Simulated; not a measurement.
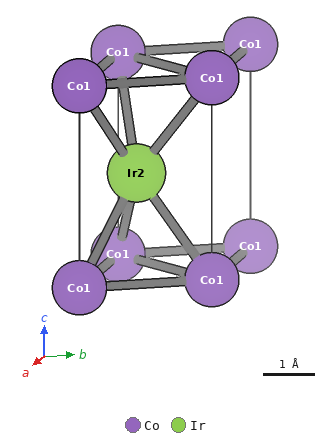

Fig. 1: The structure (ball-and-stick view of the cell of the calculation, seen slightly off an axis; atoms are numbered from 1 in the order of the input).

## Single-point calculation, with input and output: CoIr

System: CoIr (P-6m2, 2 atoms in the cell).
Method: DFT, PBE, PAW with the program's default frozen-core files, scalar-relativistic, spin-polarised.

The structure derives from a Materials Project entry. It belongs to a series of runs on one base structure; here: free moments from the typed start, PAW files. Figures and captions count atoms from 1; the log counts them from 0 in places.

The program's output
```
Engine: dft, aarch64-unknown-linux-gnu
Pseudopotentials: kind: paw
Pseudopotential: Co, paw, valence charge 17, recommended cutoff 420 eV (normal), Co.paw
Pseudopotential: Ir, paw, valence charge 17, recommended cutoff 420 eV (normal), Ir.paw
Functional definition: PBE
  parameter kappa = 0.804
  parameter beta = 0.06672455060314922
  exchange = pbe_x(kappa = kappa, mu = beta*pi^2/3)
  correlation = pbe_c(beta = beta)
Crystal: 2 atoms, lattice volume = 25.416 Å³
Basis set: ecut = 420 eV, 523 PW (Γ), exchange–correlation on 36×36×60 points (8 copies of the dense FFT grid, shifted against one another)
Bands: 22, of which v1, the nominal top of the filled ones, is band 17 counted from 1 (16 counted from 0)
Symmetry: 12 space group operations
Space group: P-6m2 (ITA 187), of the structure as read, at distance tolerance 2.9e-5 Å
Magnetic group: BNS 187.209 (UNI 1439), of the structure as read, at distance tolerance 2.9e-5 Å
k-points: 120 of 1568 (time reversal used)
Non-local potential: Co, projectors of the file, l = 0: 3, l = 1: 2, l = 2: 3, l = 3: 1
Non-local potential: Ir, projectors of the file, l = 0: 3, l = 1: 2, l = 2: 2, l = 3: 1
PAW form: soft (Blöchl's): semilocal exchange-correlation on the pseudo side does not see the compensation charge
PAW one-centre angular grid: Co, 590 points (default); XC on 64 Gauss nodes
PAW one-centre angular grid: Ir, 590 points (default); XC on 64 Gauss nodes
Initial density: superposition of atomic densities (chi_scale 0.1, normalization cell)
Starting moments: Σ|m| = 2 μB on 1 of 2 sites
Initial wavefunctions: pseudopotential atomic-orbital guess
Functional: x = pbe(κ = 0.804, μ = 0.2195149727645171), c = pbe(β = 0.06672455060314922)
SCF iter   1: F=—  HF=-17061.878025 eV  |F-HF|=—  |Δ(HF+E_count)|=         —  Δρ=1.22e-1 (↑3.95e-2 ↓1.22e-1)  dr2=7.36e0  dr2_m=7.40e-1  M=1.231 μB ∫|m|=1.292 μB  β_m=0.30  ethr=3.10e-3  ⟨swp⟩=4.7  Hψ=19902  notcnv=0
preconditioner: auto → none  [metal: Δε(μ)=0.007 eV  Ē_g=8.775 eV  σ=0.050 eV  W_gap=0.03  n_scr=8 (ndim 8)  ℏωp=31.2 eV  f_vac=0.000  D(μ)=2.42/eV (n_scr^D=34)  sad-step TF]
SCF iter   2: F=—  HF=-17061.631678 eV  |F-HF|=—  |Δ(HF+E_count)|=   2.46e-1  Δρ=8.19e-2 (↑5.08e-2 ↓8.19e-2)  dr2=2.58e0  dr2_m=8.93e-2  M=1.860 μB ∫|m|=1.915 μB  β_m=1.00  ethr=3.10e-3  ⟨swp⟩=2.2  Hψ=9822  notcnv=0  defer=8
SCF iter   3: F=—  HF=-17061.362052 eV  |F-HF|=—  |Δ(HF+E_count)|=   2.70e-1  Δρ=1.43e-2 (↑1.43e-2 ↓8.75e-3)  dr2=3.77e-2  dr2_m=9.92e-3  M=1.776 μB ∫|m|=1.895 μB  β_m=0.30  ethr=3.10e-3  ⟨swp⟩=2.0  Hψ=9091  notcnv=0  defer=4
SCF iter   4: F=—  HF=-17061.379293 eV  |F-HF|=—  |Δ(HF+E_count)|=   1.72e-2  Δρ=8.11e-3 (↑8.11e-3 ↓5.38e-3)  dr2=9.52e-3  dr2_m=5.28e-3  M=1.782 μB ∫|m|=1.904 μB  β_m=0.30  ethr=1.11e-4  ⟨swp⟩=2.3  Hψ=9934  notcnv=0  defer=4
SCF iter   5: F=—  HF=-17061.388818 eV  |F-HF|=—  |Δ(HF+E_count)|=   9.53e-3  Δρ=4.99e-3 (↑4.99e-3 ↓3.11e-3)  dr2=1.40e-3  dr2_m=3.44e-3  M=1.777 μB ∫|m|=1.905 μB  β_m=0.30  ethr=2.80e-5  ⟨swp⟩=1.9  Hψ=7174  notcnv=0  defer=4
SCF iter   6: F=—  HF=-17061.394560 eV  |F-HF|=—  |Δ(HF+E_count)|=   5.74e-3  Δρ=4.00e-3 (↑2.64e-3 ↓4.00e-3)  dr2=4.16e-4  dr2_m=2.52e-3  M=1.774 μB ∫|m|=1.906 μB  β_m=0.30  ethr=4.13e-6  ⟨swp⟩=2.0  Hψ=6949  notcnv=0  defer=4
SCF iter   7: F=—  HF=-17061.397558 eV  |F-HF|=—  |Δ(HF+E_count)|=   3.00e-3  Δρ=2.34e-3 (↑2.24e-3 ↓2.34e-3)  dr2=5.82e-6  dr2_m=1.21e-3  M=1.779 μB ∫|m|=1.914 μB  β_m=1.00  ethr=1.22e-6  ⟨swp⟩=2.2  Hψ=9238  notcnv=0  defer=4
SCF iter   8: F=—  HF=-17061.400090 eV  |F-HF|=—  |Δ(HF+E_count)|=   2.53e-3  Δρ=6.98e-4 (↑4.60e-4 ↓6.98e-4)  dr2=5.83e-5  dr2_m=6.81e-5  M=1.782 μB ∫|m|=1.924 μB  β_m=0.30  ethr=1.71e-8  ⟨swp⟩=3.0  Hψ=12356  notcnv=0  defer=4
SCF iter   9: F=—  HF=-17061.400499 eV  |F-HF|=—  |Δ(HF+E_count)|=   4.09e-4  Δρ=5.29e-4 (↑5.29e-4 ↓5.07e-4)  dr2=1.54e-5  dr2_m=5.89e-5  M=1.786 μB ∫|m|=1.929 μB  β_m=1.00  ethr=1.71e-8  ⟨swp⟩=2.0  Hψ=9435  notcnv=0  defer=4
SCF iter  10: F=—  HF=-17061.400700 eV  |F-HF|=—  |Δ(HF+E_count)|=   2.00e-4  Δρ=2.46e-4 (↑2.46e-4 ↓2.39e-4)  dr2=1.19e-6  dr2_m=1.24e-5  M=1.790 μB ∫|m|=1.934 μB  β_m=1.00  ethr=1.71e-8  ⟨swp⟩=2.0  Hψ=9409  notcnv=0  defer=4
SCF iter  11: F=—  HF=-17061.400818 eV  |F-HF|=—  |Δ(HF+E_count)|=   1.18e-4  Δρ=1.90e-4 (↑1.25e-4 ↓1.90e-4)  dr2=4.49e-6  dr2_m=4.93e-6  M=1.793 μB ∫|m|=1.938 μB  β_m=0.30  ethr=3.49e-9  ⟨swp⟩=2.0  Hψ=9435  notcnv=0  defer=4
Mixer restart at iter 11: flushing history
spin-set hold released at iteration 11 (settled: charge residual and site-moment steps within their bounds): the magnetisation degrees of freedom join the quasi-Newton model from the next iteration; the mixer history was flushed
SCF iter  12: F=—  HF=-17061.400900 eV  |F-HF|=—  |Δ(HF+E_count)|=   8.24e-5  Δρ=2.62e-4 (↑1.67e-4 ↓2.62e-4)  dr2=3.93e-5  dr2_m=2.61e-6  M=1.792 μB ∫|m|=1.937 μB  β_m=0.52  ethr=3.49e-9  ⟨swp⟩=2.0  Hψ=9443  notcnv=0  defer=4
SCF iter  13: F=—  HF=-17061.401080 eV  |F-HF|=—  |Δ(HF+E_count)|=   1.79e-4  Δρ=2.25e-3 (↑7.40e-4 ↓2.25e-3)  dr2=2.09e-3  dr2_m=2.13e-4  M=1.804 μB ∫|m|=1.949 μB  β_m=0.16  ethr=3.49e-9  ⟨swp⟩=3.0  Hψ=11374  notcnv=0  defer=4  recentre
SCF iter  14: F=—  HF=-17061.400961 eV  |F-HF|=—  |Δ(HF+E_count)|=   1.18e-4  Δρ=2.01e-4 (↑1.57e-4 ↓2.01e-4)  dr2=1.41e-6  dr2_m=7.10e-6  M=1.795 μB ∫|m|=1.941 μB  β_m=0.59  ethr=3.49e-9  ⟨swp⟩=3.0  Hψ=11132  notcnv=0  defer=4
SCF iter  15: F=—  HF=-17061.400991 eV  |F-HF|=—  |Δ(HF+E_count)|=   2.99e-5  Δρ=2.18e-4 (↑1.52e-4 ↓2.18e-4)  dr2=1.48e-5  dr2_m=6.44e-6  M=1.800 μB ∫|m|=1.946 μB  β_m=0.58  ethr=3.49e-9  ⟨swp⟩=2.1  Hψ=9453  notcnv=0  defer=4
SCF iter  16: F=—  HF=-17061.400992 eV  |F-HF|=—  |Δ(HF+E_count)|=   3.79e-7  Δρ=1.53e-4 (↑7.19e-5 ↓1.53e-4)  dr2=6.88e-6  dr2_m=5.75e-7  M=1.801 μB ∫|m|=1.948 μB  β_m=0.48  ethr=3.49e-9  ⟨swp⟩=2.1  Hψ=9515  notcnv=0  defer=4
SCF iter  17: F=—  HF=-17061.400991 eV  |F-HF|=—  |Δ(HF+E_count)|=   1.10e-6  Δρ=7.19e-5 (↑2.00e-5 ↓7.19e-5)  dr2=9.28e-7  dr2_m=4.73e-7  M=1.801 μB ∫|m|=1.948 μB  β_m=0.74  ethr=3.49e-9  ⟨swp⟩=2.0  Hψ=9413  notcnv=0  defer=4
SCF iter  18: F=-17061.400991 eV  HF=-17061.400991 eV  |F-HF|=6.15e-8  |Δ(HF+E_count)|=   1.30e-7  Δρ=1.58e-5 (↑2.51e-6 ↓1.58e-5)  dr2=6.98e-8  dr2_m=1.46e-8  M=1.802 μB ∫|m|=1.948 μB  ethr=2.94e-10  ⟨swp⟩=6.2  Hψ=30579  notcnv=0
the search or the solves at the SCF's close seem to have found levels that the self-consistency loop had missed (the run counts 1). By its estimate they hold under 1e-12 electrons; where the run keeps them, the occupations were computed again with them
SCF 1 converged in 18 iterations: F = -17061.400991 eV  dr2 = 6.98e-8
  greatest PAW one-centre occupation: 1.001 electrons in one spin orbital (limit 2), on the Co atom at site 0 (counted from 0), in its partial waves of l = 1
```

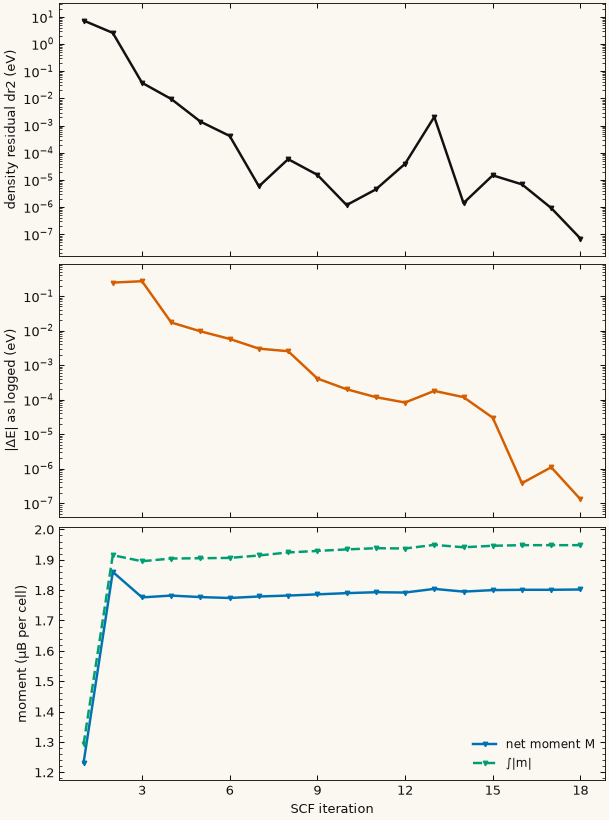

Fig. 2: Convergence of the self-consistent field: density residual dr2, size of the energy change and magnetic moment against the SCF iteration. The residual falls unevenly and jumps up by a factor of two or more 5 times on the way down. The net moment goes from 1.2 to 1.8 μB per cell.

```
SCF converged after 18 iterations
Magnetization: 1.8015 μB (17.9008 up, 16.0992 down)
Absolute magnetization: 1.9482 μB (∫|ρ↑−ρ↓|, with the PAW one-centre terms)
Spin contamination: 0.0602 ħ² per cell (⟨S²⟩ above its minimum at these occupations)
Per-site moments (μB) at R_I (Å): [(1.6021298145904301, 1.0591081675743186), (0.26234675046861033, 1.0591081675743186)]
Free energy (F): -17061.400991 eV
Harris-Foulkes:  -17061.400991 eV  (|F-HF|=6.15e-8)
Internal energy: -17061.376566 eV  (E = F + TS)
E sigma→0 (E₀):  -17061.388778 eV
Entropy (-TS):   -0.024425 eV (-12.212 meV/atom)
Fermi energy:    22.249408 eV
--- Per-component energies (eV) ---
  E_band       = -325.265645
  E_kinetic    = 1075.245981
  E_local      = -4000.320087  (includes V_loc(G=0)·N_el)
  E_nonlocal   = 528.477693
  E_hartree    = 1648.516698
  E_xc         = -426.771579
  E_vxc        = -505.029209  (∫ρ·V_xc dr)
  E_paw        = -10738.853741  (= ΣΔE_a)
  E_vpaw       = -720.684696  (= ΣTr[D̂ρ^β])
  E_aug_tail   = 0.000140  (compensation charges beyond the density's cutoff)
  E_ewald      = -5147.671671
  E_smearing   = -0.024425  (= −TS)
  E_closure    = 0.000000  (closes the sum)
  Σ components = -17061.400991   (vs F -17061.400991, Δ=0.00e0)
--- Forces (eV/Å), atoms counted from 1 ---
  atom   1  Co    -0.00000000     0.00000000     0.00000000
  atom   2  Ir     0.00000000     0.00000000     0.00000000
  max |Σ_I F_I| component: 4.63e-17 eV/Å
--- Stress (GPa, compression-positive) ---
        3.369131      -0.000000       0.000000
        0.000000       3.369131       0.000000
        0.000000       0.000000       9.641283
  P = ⅓ Tr σ = 5.4598 GPa (54.598 kbar)
--- Band table (eV; the first three rows and the last of 240) ---
  k-point 0 ↑: bands = ["-73.8621", "-70.4424", "-37.2050", "-37.0301", "-37.0301", "-27.2841", "-27.0261", "-27.0261", "12.0301", "15.5132", "18.7906", "18.7906", "19.5500", "19.8272", "19.8272", "19.9279", "19.9279", "22.2691", "22.2691", "22.4053", "30.0358", "37.2245"]
  k-point 1 ↑: bands = ["-73.8620", "-70.4425", "-37.2043", "-37.0301", "-37.0301", "-27.2861", "-27.0261", "-27.0261", "12.1792", "15.5567", "18.7148", "18.7148", "19.4889", "19.7415", "19.7415", "20.1025", "20.1025", "21.7443", "22.2736", "22.2736", "30.8917", "37.1617"]
  k-point 2 ↑: bands = ["-73.8619", "-70.4426", "-37.2026", "-37.0300", "-37.0300", "-27.2909", "-27.0262", "-27.0262", "12.5854", "15.6686", "18.5850", "18.5850", "19.3178", "19.5756", "19.5756", "20.4092", "20.4554", "20.4554", "22.2578", "22.2578", "32.7919", "37.0490"]
  k-point 119 ↓: bands = ["-71.9195", "-70.2215", "-35.3561", "-35.2159", "-35.1970", "-27.3871", "-27.2822", "-26.9439", "16.9781", "17.7471", "17.8416", "18.5114", "18.7652", "20.4906", "21.2681", "21.7227", "22.8980", "23.1314", "27.0609", "29.4437", "29.9523", "30.4288"]
```

File rho_z.tsv
```
# z_ang	rho[e/angstrom^3]	rho_spin[e/angstrom^3]
# format = dft-planar-average/11
# lattice	2.674639839	0.000000000	0.000000000
# lattice	-1.337319919	2.316306046	0.000000000
# lattice	0.000000000	0.000000000	4.102521000
# sites	2
# site	27	-0.000000000	-0.000000000	0.000000000
# site	77	1.337319919	0.772102016	2.051260500
0.000000	3.674555e0	4.072305e-1
0.136751	3.177503e0	3.367681e-1
0.273501	2.134272e0	2.012452e-1
0.410252	1.238342e0	1.008448e-1
0.547003	7.143647e-1	4.773791e-2
0.683754	4.654223e-1	1.979165e-2
0.820504	3.692336e-1	4.647316e-3
0.957255	3.606361e-1	-8.696065e-4
1.094006	4.126328e-1	2.473835e-4
1.230756	5.380949e-1	6.096865e-3
1.367507	7.795390e-1	1.517487e-2
1.504258	1.148306e0	2.426909e-2
1.641008	1.580986e0	2.978888e-2
1.777759	1.962870e0	3.058848e-2
1.914510	2.204632e0	2.912749e-2
2.051261	2.283526e0	2.818982e-2
2.188011	2.204632e0	2.912749e-2
2.324762	1.962870e0	3.058848e-2
2.461513	1.580986e0	2.978888e-2
2.598263	1.148306e0	2.426909e-2
2.735014	7.795390e-1	1.517487e-2
2.871765	5.380949e-1	6.096865e-3
3.008515	4.126328e-1	2.473835e-4
3.145266	3.606361e-1	-8.696065e-4
3.282017	3.692336e-1	4.647316e-3
3.418768	4.654223e-1	1.979165e-2
3.555518	7.143647e-1	4.773791e-2
3.692269	1.238342e0	1.008448e-1
3.829020	2.134272e0	2.012452e-1
3.965770	3.177503e0	3.367681e-1
```

File v_z.tsv
```
# z_ang	v_es[eV]	v_tot_up[eV]	v_tot_dn[eV]
# format = dft-planar-average/11
# xc	pbe
# density_cutoff_ev	1680
# datasets	Co=:simpson_from_first_knot:soft	Ir=:simpson_from_first_knot:soft
# lattice	2.674639839	0.000000000	0.000000000
# lattice	-1.337319919	2.316306046	0.000000000
# lattice	0.000000000	0.000000000	4.102521000
# sites	2
# site	27	-0.000000000	-0.000000000	0.000000000
# site	77	1.337319919	0.772102016	2.051260500
0.000000	4.687861e0	-1.049659e1	-1.025364e1
0.136751	5.370339e0	-9.545407e0	-9.319963e0
0.273501	7.336390e0	-6.854592e0	-6.671969e0
0.410252	1.033367e1	-2.894074e0	-2.764110e0
0.547003	1.389004e1	1.609005e0	1.680373e0
0.683754	1.728294e1	5.743755e0	5.736060e0
0.820504	1.965493e1	8.530401e0	8.447570e0
0.957255	2.043253e1	9.303400e0	9.176038e0
1.094006	1.945768e1	7.892151e0	7.775748e0
1.230756	1.674882e1	4.367093e0	4.338141e0
1.367507	1.265898e1	-8.624132e-1	-8.047197e-1
1.504258	7.976586e0	-6.862568e0	-6.761680e0
1.641008	3.520064e0	-1.257262e1	-1.246033e1
1.777759	-1.222740e-1	-1.718749e1	-1.708246e1
1.914510	-2.522697e0	-2.016908e1	-2.007028e1
2.051261	-3.365611e0	-2.119932e1	-2.110393e1
2.188011	-2.522697e0	-2.016908e1	-2.007028e1
2.324762	-1.222740e-1	-1.718749e1	-1.708246e1
2.461513	3.520064e0	-1.257262e1	-1.246033e1
2.598263	7.976586e0	-6.862568e0	-6.761680e0
2.735014	1.265898e1	-8.624132e-1	-8.047197e-1
2.871765	1.674882e1	4.367093e0	4.338141e0
3.008515	1.945768e1	7.892151e0	7.775748e0
3.145266	2.043253e1	9.303400e0	9.176038e0
3.282017	1.965493e1	8.530401e0	8.447570e0
3.418768	1.728294e1	5.743755e0	5.736060e0
3.555518	1.389004e1	1.609005e0	1.680373e0
3.692269	1.033367e1	-2.894074e0	-2.764110e0
3.829020	7.336390e0	-6.854592e0	-6.671969e0
3.965770	5.370339e0	-9.545407e0	-9.319963e0
```

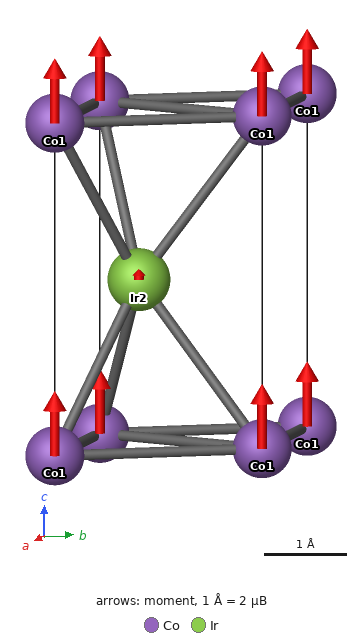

Fig. 3: Magnetic moments of the sites as red arrows (ball-and-stick view of the cell of the calculation, seen slightly off an axis; atoms are numbered from 1 in the order of the input); small moments hardly show. The run is collinear, so the axis drawn is arbitrary. Site moments: Co1 (1.60 μB); Ir2 (0.26 μB). They are counted near the atoms and needn't add up to the moment of the cell.

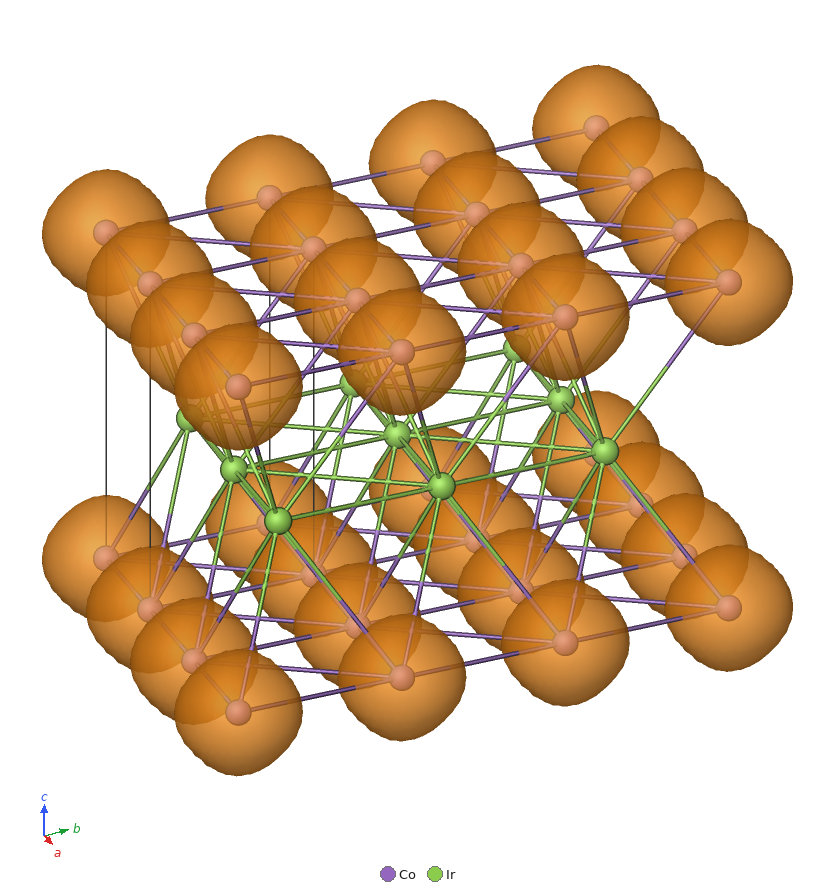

Fig. 4: Isosurfaces of the spin density at +0.15 (orange) and −0.15 e/Å³ (purple), seen slightly off an axis. Sticks mark near contacts. The outline is the cell set on symmetry axes. The cell of the calculation (2 atoms) carries 1.8 μB net. Only one sign reaches the isovalue. In a PAW calculation such maps are meaningful between the atoms, not at the nuclei.

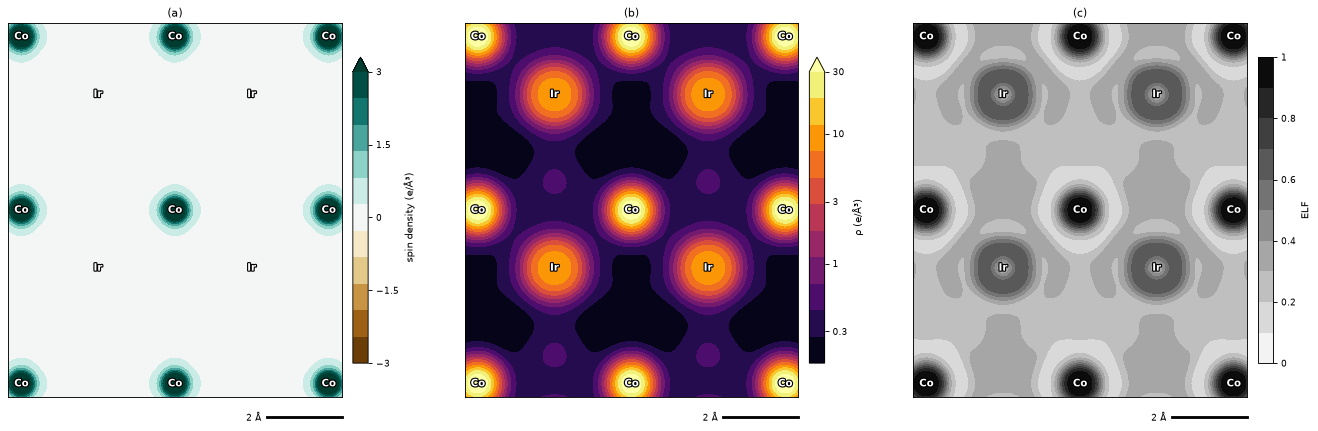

Fig. 5: (a) magnetisation density (up minus down); (b) valence charge density (pseudo); (c) electron localisation function on the (110) plane of the conventional cell. The plane passes through Co and Ir nuclei. Away from the nuclei the density in this plane falls to 0.17 e/Å³ at its lowest. The strong features right at Co and Ir lie inside the PAW spheres (semicore, d or f shells) and say nothing about bonding. The cell of the calculation (2 atoms) carries 1.8 μB net.

This output came from the following input.

Input file
```yaml
crystal:
  lattice:
    - [2.6746398389, 0.0, 0.0]
    - [-1.3373199195, 2.3163060465, 0.0]
    - [0.0, 0.0, 4.102521]
  atoms:
    - { symbol: Co, position: [0.0, 0.0, 0.0], spin: 2.0 }
    - { symbol: Ir, position: [0.6666666667, 0.3333333333, 0.5] }
magnetization:
  spin_polarized: true
kpoints:
  mp_grid: { grid: [14, 14, 8] }
scf:
  occupations: { method: fermi_dirac, width: 0.05 }
  lower_state_search: "off"
hamiltonian:
  xc: pbe
  pseudopotentials: { kind: paw }
output:
  forces: true
  stress: true
  eigenvalues: true
  write_density: true
  write_potential: true
  elf: true
  volumetric_format: npy
```

Command:
```bash
dft run input.yaml --threads 2 --pin off --max-ram 4096MiB --backend cpu --events-out ev --progress --plain --runs-dir out
```

Key numbers

| quantity | value |
| --- | --- |
| outcome | converged |
| space group (tolerance 0.01 Å) | P-6m2 (187) |
| electrons treated | 34 |
| free energy | −17061.4010 eV |
| Fermi energy | 22.249 eV |
| net moment of the cell | 1.80 μB |
| integrated absolute moment | 1.95 μB |
| pressure | 5.46 GPa |
| largest force (length of the vector) | under 0.001 eV/Å |
| hardware | 2 threads of Arm Neoverse V2, 24 GiB of memory available, shared host |
| wall time | 12 s (CPU time 23 s) |
| peak memory | 0.41 GiB |

Notes

Spin–orbit coupling is left out, which matters for Ir.
